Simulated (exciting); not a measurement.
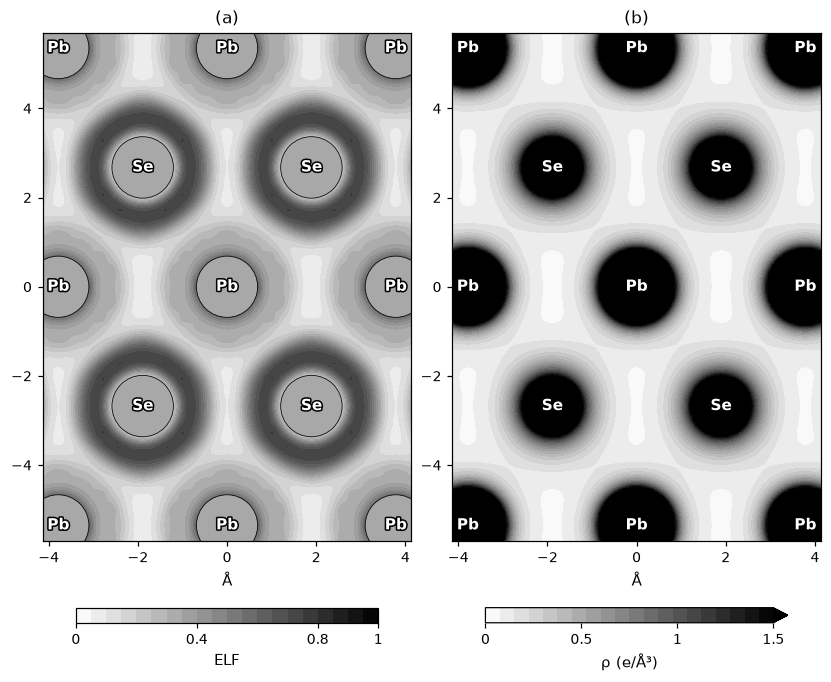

Figure 1: PbSe. (a) electron localisation function; (b) electron density on the (011̄) plane of the conventional cell. Grey discs cover the atomic cores in the ELF map.

Space group Pm-3m; a structure from a database of computed crystals, not necessarily the ambient phase.

The calculation used Kohn-Sham DFT of a periodic cell, LDA, all-electron LAPW+lo, shipped species files (exciting).

Question: Describe what can be read from this map.

Answer:
- The section cuts through Pb and Se sites.
- Pb–Se (3.28 Å): the density is about 0.15 e/Å³ at the midpoint; the ELF peaks at about 0.75 in the valence shell of Se, 1.1 Å from its nucleus, and drops to about 0.20 between the two atoms.
- Between the atoms the lowest density in this plane is 0.06 e/Å³.

Cost: the LDA single point behind this (2 atoms in its input) took 3.2 min of wall time on one thread of Arm Neoverse V2. The command was `OMP_NUM_THREADS=1 exciting_smp`. The host was shared, so the time is rough.
